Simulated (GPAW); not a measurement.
BaTe (Fm-3m): ε∞ against the local-field cutoff

The size of the dielectric matrix of BaTe (Fm-3m) is raised step by step, on the same bands.

It takes space group Fm-3m (No. 225, cubic). Conventional cell: a = 6.820 Å, b = 6.820 Å, c = 6.820 Å, α = 90.00°, β = 90.00°, γ = 90.00°. Ba on site a is surrounded by 6 Te at 3.41 Å. Te on site b has 6 Ba at 3.41 Å as nearest neighbours.

Method: GPAW 26.7.0, PBE, RPA, k-mesh 9×9×9, Lorentzian half width 0.15 eV.

Launch of the response step: `OMP_NUM_THREADS=1 python df.py`. The series took 3.9 min in all, its band step included, on 1 thread of Arm Neoverse V2, on a shared host.

| cutoff (eV) | time of the step (s) | ε∞ |
| --- | --- | --- |
| 20 | 10 | 6.0976 |
| 40 | 11 | 5.9627 |
| 60 | 11 | 5.9561 |
| 100 | 17 | 5.9349 |
| 150 | 41 | ? |

The number of plane waves grows as cutoff^(3/2); a common extrapolation takes the result as linear in its inverse.

Working, on the rows shown:

| x = cutoff^(−3/2) (eV^−3/2) | y = ε∞ |
| --- | --- |
| 0.0111803 | 6.0976 |
| 0.00395285 | 5.9627 |
| 0.00215166 | 5.9561 |
| 0.001 | 5.9349 |

Means: x̄ = 0.0045712, ȳ = 5.9878. Σ(x − x̄)(y − ȳ) = 0.001007, Σ(x − x̄)² = 6.267e-05. Slope = 0.001007 / 6.267e-05 = 16.07; intercept = ȳ − slope · x̄ = 5.9144. The line misses the rows shown by at most 0.015.

Task: Predict the last column of the withheld row from the fit.

Result: At x = 0.00054433 the line gives y = 5.9231. The run gave 5.9319, so the extrapolation is off by 0.0088, 5 % of the range in the table.

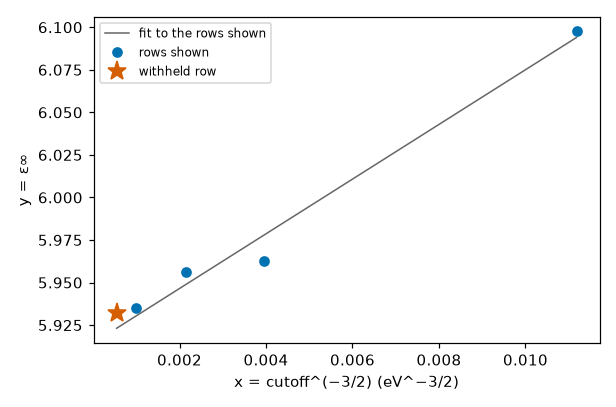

Refitted with all rows, the slope is 15.69 and the intercept 5.9175. The line reaches 5.918 at infinite cutoff, 0.2 % from the last run, while the last two runs differ by 0.05 %. ε∞ moves in steps as shells of reciprocal vectors enter, so the limit is good only to about the larger of these. The cell comes from an older database entry, whose edges can be off by a per cent or so. Excitons are left out; PBE gaps are as a rule too small. The values come from a sum over the points of one k-mesh and carry its error, which grows as the direct gap shrinks. Spin-orbit coupling is left out.
